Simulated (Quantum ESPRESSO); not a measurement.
# Collinear magnetic orders of SrFeO3 with Quantum ESPRESSO

Wanted: the moments of SrFeO3 and the energy of each order that was tried.

Calculated with Quantum ESPRESSO 7.5; PBEsol; plane waves with GBRV 1.5 PBEsol potentials, no spin-orbit coupling.

**Measured values to reproduce.**

For SrFeO3, cubic perovskite (floating-zone crystal annealed at 5 kbar oxygen, 2 K), “Neutron diffraction study of spin and charge ordering in SrFeO(3-delta)” (2012, arxiv:1207.0921) gives, by single-crystal neutron diffraction: moment (ordered Fe4+ moment in helical phase I) 2.96 ± 0.012 μB.

## 1. The starting structure

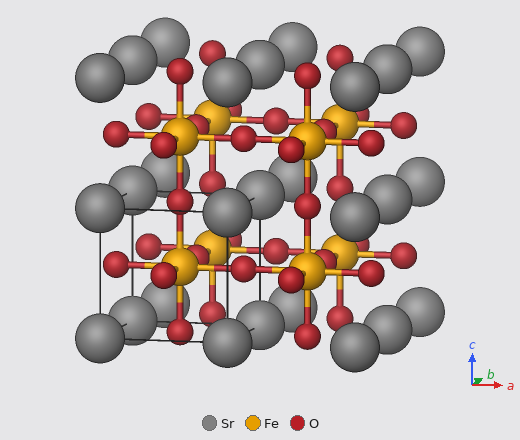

Start, viewed slightly off an axis; strontium grey, iron orange, oxygen red. 2×2×2 cells are drawn. Some periodic images of atoms are drawn too.

The cell comes from Materials Project 2023-11-01, a database of computed structures, and need not be the stable phase.

## 2. Run 1 (ferro +)

The signs are those of the starting moments on the seeded atoms, the atoms that are given a moment.

Contents of pw.in:

```
&CONTROL
  calculation = 'scf'
  prefix = 'pwscf'
  outdir = './tmp'
  pseudo_dir = './pseudo'
  disk_io = 'nowf'
/
&SYSTEM
  ibrav = 0
  celldm(1) = 8
  nat = 5
  ntyp = 3
  ecutwfc = 40
  ecutrho = 280
  nbnd = 33
  occupations = 'smearing'
  smearing = 'fd'
  degauss = 0.00367493
  nspin = 2
  starting_magnetization(1) = 0
  starting_magnetization(2) = 0.25
  starting_magnetization(3) = 0
/
&ELECTRONS
  conv_thr = 1d-08
  electron_maxstep = 150
  mixing_beta = 0.3
/
ATOMIC_SPECIES
Sr     87.6200 sr_pbesol_v1.uspp.F.UPF
Fe     55.8450 fe_pbesol_v1.5.uspp.F.UPF
O      15.9990 o_pbesol_v1.2.uspp.F.UPF
CELL_PARAMETERS alat
   0.9044261814408    0.0000000000000    0.0000000000000
   0.0000000000000    0.9044261814408    0.0000000000000
   0.0000000000000    0.0000000000000    0.9044261814408
ATOMIC_POSITIONS crystal
Sr      0.0000000000    0.0000000000    0.0000000000
Fe      0.5000000000    0.5000000000    0.5000000000
O       0.0000000000    0.5000000000    0.5000000000
O       0.5000000000    0.0000000000    0.5000000000
O       0.5000000000    0.5000000000    0.0000000000
K_POINTS automatic
6 6 6 0 0 0
```

Started as:

```
> OMP_NUM_THREADS=1 mpirun -n 4 pw.x -nk 4 -in pw.in > pw.out
```

Output:

```text
Program PWSCF v.7.5 starts

     Message from routine setup:
     using ibrav=0 with symmetry is DISCOURAGED, use correct ibrav instead

     K-points division:     npool     =       4
     Subspace diagonalization in iterative solution of the eigenvalue problem:

     G-vector sticks info
     --------------------
     sticks:   dense  smooth     PW     G-vecs:    dense   smooth      PW
     Sum        1177     673    213                30047    13037    2301

     Using Slab Decomposition

     bravais-lattice index     =            0
     lattice parameter (alat)  =       8.0000  a.u.
     unit-cell volume          =     378.7820 (a.u.)^3
     number of atoms/cell      =            5
     number of atomic types    =            3
     number of electrons       =        44.00
     number of Kohn-Sham states=           33
     kinetic-energy cutoff     =      40.0000  Ry
     charge density cutoff     =     280.0000  Ry
     scf convergence threshold =      1.0E-08
     mixing beta               =       0.3000
     number of iterations used =            8  plain     mixing
     Exchange-correlation= SLA  PW   PSX  PSC
                           (   1   4  10   8   0   0   0)

     celldm(1)=   8.000000  celldm(2)=   0.000000  celldm(3)=   0.000000
     celldm(4)=   0.000000  celldm(5)=   0.000000  celldm(6)=   0.000000

     crystal axes: (cart. coord. in units of alat)
               a(1) = (   0.904426   0.000000   0.000000 )
               a(2) = (   0.000000   0.904426   0.000000 )
               a(3) = (   0.000000   0.000000   0.904426 )

     reciprocal axes: (cart. coord. in units 2 pi/alat)
               b(1) = (  1.105673  0.000000  0.000000 )
               b(2) = (  0.000000  1.105673  0.000000 )
               b(3) = (  0.000000  0.000000  1.105673 )

     PseudoPot. # 1 for Sr read from file:
     sr_pbesol_v1.uspp.F.UPF
     Pseudo is Ultrasoft + core correction, Zval = 10.0
     Generated by new atomic code, or converted to UPF format
     Using radial grid of  883 points,  6 beta functions with:
                l(1) =   0
                l(2) =   0
                l(3) =   1
                l(4) =   1
                l(5) =   2
                l(6) =   2
     Q(r) pseudized with  6 coefficients,  rinner =    1.400   1.400   1.400
                                                       1.400   1.400

     PseudoPot. # 2 for Fe read from file:
     fe_pbesol_v1.5.uspp.F.UPF
     Pseudo is Ultrasoft + core correction, Zval = 16.0
     Generated by new atomic code, or converted to UPF format
     Using radial grid of  861 points,  6 beta functions with:
                l(1) =   0
                l(2) =   0
                l(3) =   1
                l(4) =   1
                l(5) =   2
                l(6) =   2
     Q(r) pseudized with  8 coefficients,  rinner =    1.000   1.000   1.000
                                                       1.000   1.000

     PseudoPot. # 3 for O  read from file:
     o_pbesol_v1.2.uspp.F.UPF
     Pseudo is Ultrasoft + core correction, Zval =  6.0
     Generated by new atomic code, or converted to UPF format
     Using radial grid of  737 points,  5 beta functions with:
                l(1) =   0
                l(2) =   0
                l(3) =   1
                l(4) =   1
                l(5) =   2
     Q(r) pseudized with  8 coefficients,  rinner =    0.900   0.900   0.900
                                                       0.900   0.900

     atomic species   valence    mass     pseudopotential
     Sr               10.00    87.62000     Sr( 1.00)
     Fe               16.00    55.84500     Fe( 1.00)
     O                 6.00    15.99900     O ( 1.00)

     Starting magnetic structure
     atomic species   magnetization
     Sr              0.000
     Fe              0.250
     O               0.000

     48 Sym. Ops., with inversion, found

   Cartesian axes

     site n.     atom                  positions (alat units)
         1        Sr     tau(   1) = (   0.0000000   0.0000000   0.0000000  )
         2        Fe     tau(   2) = (   0.4522131   0.4522131   0.4522131  )
         3        O      tau(   3) = (   0.0000000   0.4522131   0.4522131  )
         4        O      tau(   4) = (   0.4522131   0.0000000   0.4522131  )
         5        O      tau(   5) = (   0.4522131   0.4522131   0.0000000  )

     number of k points=    20  Fermi-Dirac smearing, width (Ry)=  0.0037
                       cart. coord. in units 2pi/alat
        k(    1) = (   0.0000000   0.0000000   0.0000000), wk =   0.0046296
        k(    2) = (   0.0000000   0.0000000   0.1842789), wk =   0.0277778
        k(    3) = (   0.0000000   0.0000000   0.3685578), wk =   0.0277778
        k(    4) = (   0.0000000   0.0000000  -0.5528367), wk =   0.0138889
        k(    5) = (   0.0000000   0.1842789   0.1842789), wk =   0.0555556
        [... 15 further k-points ...]

     Dense  grid:    30047 G-vectors     FFT dimensions: (  40,  40,  40)

     Smooth grid:    13037 G-vectors     FFT dimensions: (  30,  30,  30)

     Check: negative core charge=   -0.000023
     Generating pointlists ...
     new r_m :   0.2638 (alat units)  2.1104 (a.u.) for type    1
     new r_m :   0.1865 (alat units)  1.4923 (a.u.) for type    2
     new r_m :   0.1865 (alat units)  1.4923 (a.u.) for type    3

     Initial potential from superposition of free atoms

     starting charge      42.9692, renormalised to      44.0000

     negative rho (up, down):  3.313E-02 3.314E-02
     Starting wfcs are   38 randomized atomic wfcs

     Self-consistent Calculation

     iteration #  1     ecut=    40.00 Ry     beta= 0.30
     Davidson diagonalization with overlap
     ethr =  1.00E-02,  avg # of iterations =  3.7

     negative rho (up, down):  3.288E-02 3.288E-02

     total energy              =    -416.96209720 Ry
     estimated scf accuracy    <       1.17981273 Ry

     total magnetization       =     3.98 Bohr mag/cell
     absolute magnetization    =     4.04 Bohr mag/cell

     iteration #  2     ecut=    40.00 Ry     beta= 0.30
     Davidson diagonalization with overlap
     ethr =  2.68E-03,  avg # of iterations =  2.0

     negative rho (up, down):  3.290E-02 3.288E-02

     total energy              =    -416.85460539 Ry
     estimated scf accuracy    <       3.54656627 Ry

     total magnetization       =     2.64 Bohr mag/cell
     absolute magnetization    =     2.66 Bohr mag/cell

     iteration #  3     ecut=    40.00 Ry     beta= 0.30
     Davidson diagonalization with overlap
     ethr =  2.68E-03,  avg # of iterations =  1.9

     negative rho (up, down):  3.304E-02 3.300E-02

     total energy              =    -417.25108906 Ry
     estimated scf accuracy    <       0.20350039 Ry

     total magnetization       =     3.80 Bohr mag/cell
     absolute magnetization    =     3.86 Bohr mag/cell

     [... further iterations left out ...]

     iteration # 10     ecut=    40.00 Ry     beta= 0.30
     Davidson diagonalization with overlap
     ethr =  2.31E-08,  avg # of iterations =  1.7

     negative rho (up, down):  3.380E-02 3.373E-02

     total energy              =    -417.26860231 Ry
     estimated scf accuracy    <       0.00000440 Ry

     total magnetization       =     3.49 Bohr mag/cell
     absolute magnetization    =     3.57 Bohr mag/cell

     iteration # 11     ecut=    40.00 Ry     beta= 0.30
     Davidson diagonalization with overlap
     ethr =  9.99E-09,  avg # of iterations =  1.5

     negative rho (up, down):  3.380E-02 3.373E-02

     total energy              =    -417.26860313 Ry
     estimated scf accuracy    <       0.00000015 Ry

     total magnetization       =     3.49 Bohr mag/cell
     absolute magnetization    =     3.57 Bohr mag/cell

     iteration # 12     ecut=    40.00 Ry     beta= 0.30
     Davidson diagonalization with overlap
     ethr =  3.37E-10,  avg # of iterations =  2.6

     negative rho (up, down):  3.380E-02 3.373E-02

     total energy              =    -417.26860321 Ry
     estimated scf accuracy    <       0.00000003 Ry

     total magnetization       =     3.49 Bohr mag/cell
     absolute magnetization    =     3.57 Bohr mag/cell

     iteration # 13     ecut=    40.00 Ry     beta= 0.30
     Davidson diagonalization with overlap
     ethr =  6.32E-11,  avg # of iterations =  2.0

     negative rho (up, down):  3.380E-02 3.373E-02

     Magnetic moment per site  (integrated on atomic sphere of radius R)
     atom   1 (R=0.264)  charge=  7.5298  magn=  0.0097
     atom   2 (R=0.187)  charge= 12.8524  magn=  2.6896
     atom   3 (R=0.187)  charge=  5.2430  magn=  0.1570
     atom   4 (R=0.187)  charge=  5.2430  magn=  0.1570
     atom   5 (R=0.187)  charge=  5.2430  magn=  0.1570

     End of self-consistent calculation

     [... lines left out ...]
     the Fermi energy is    10.9519 ev

!    total energy              =    -417.26860326 Ry
     estimated scf accuracy    <          1.1E-09 Ry
     smearing contrib. (-TS)   =      -0.00128532 Ry
     internal energy E=F+TS    =    -417.26731794 Ry

     The total energy is F=E-TS. E is the sum of the following terms:
     one-electron contribution =    -202.68906909 Ry
     hartree contribution      =     125.55048412 Ry
     xc contribution           =     -68.69766001 Ry
     ewald contribution        =    -271.43107296 Ry

     total magnetization       =     3.49 Bohr mag/cell
     absolute magnetization    =     3.56 Bohr mag/cell

     convergence has been achieved in  13 iterations

=------------------------------------------------------------------------------=
   JOB DONE.
=------------------------------------------------------------------------------=
```

The job ended after 5.8 s (4 MPI ranks of AMD EPYC 9R45 (Zen 5), shared host; peak memory 0.41 GiB).

Spin moment in the atom's sphere by atom:

```tsv
atom	spin moment in the atom's sphere (μB)
Sr1	0.01
Fe2	2.69
O3	0.16
O4	0.16
O5	0.16
```

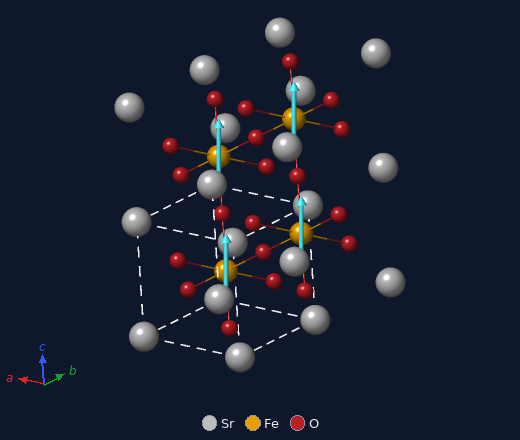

Spin moment in the atom's sphere as arrows, the longest 2.69 μB. Up and down stand for the sign. Arrows give size and sign along the axis of quantisation, drawn up and down the page. 1×2×2 cells are drawn. Some periodic images of atoms are drawn too.

This step gave:

- smearing term TS: 0.01749 eV
- magnetization: 3.49 μB
- absolute magnetization: 3.565 μB
- final state: ferromagnetic

(Continued in part 2 of 2.)

[Logs and program files are shortened in this print: banners, set-up blocks, solver, clock and traceback lines can be left out without a mark of their own.]

[Logs are printed without paths, hosts, clocks, repeated set-up lines and the standing remarks that a program may print on its own settings, such as how far it seeks lower states.]

[Hosts, paths, dates, database ids (printed as entryN), source tags and the programs' standing remarks are cut or masked in the printed files.]

[Where a cell is said to come from a database of computed structures, the database is the Materials Project.]
